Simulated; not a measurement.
# Atoms in KBrF₄

KBrF₄ (space group I4/mcm, No. 140); a = 6.194 Å and c = 11.110 Å. Cell and atoms were relaxed with PBEsol.

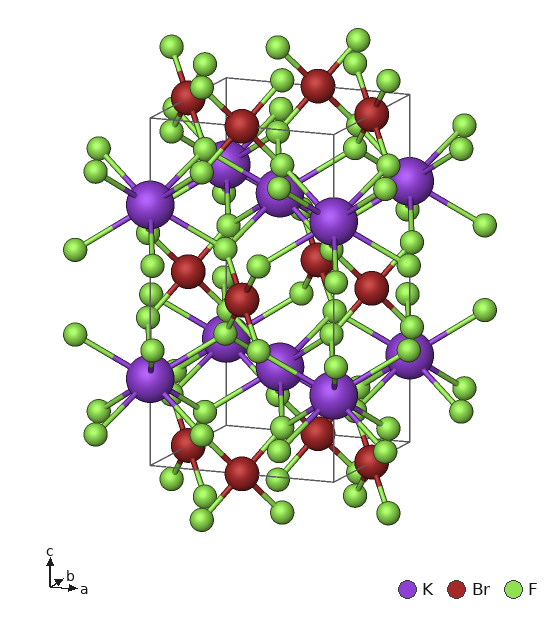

Thin lines mark the conventional cell. Atoms beyond the cell are drawn where they complete the neighbours of those inside.

Around each K lie eight F, at the corners of a square antiprism, 2.74 Å away. Around each Br lie four F, in a flat square, 1.92 Å away. The KF₈ square antiprisms share edges with one another. Each F is bound to one Br and two K. The bonds link all atoms into one three-dimensional net.

With 4 formula units in a cell of 426.2 Å³ the density is 3.04 g/cm³. The structure is taken as given: this run doesn't tell whether it is the form that the compound takes at room conditions.

Run time: 1.9 min on 1 thread of Arm Neoverse V2, shared host (cell relaxation, PBEsol, KBrF4, 12 atoms, k-mesh 6×6×6, cutoff 420 eV).
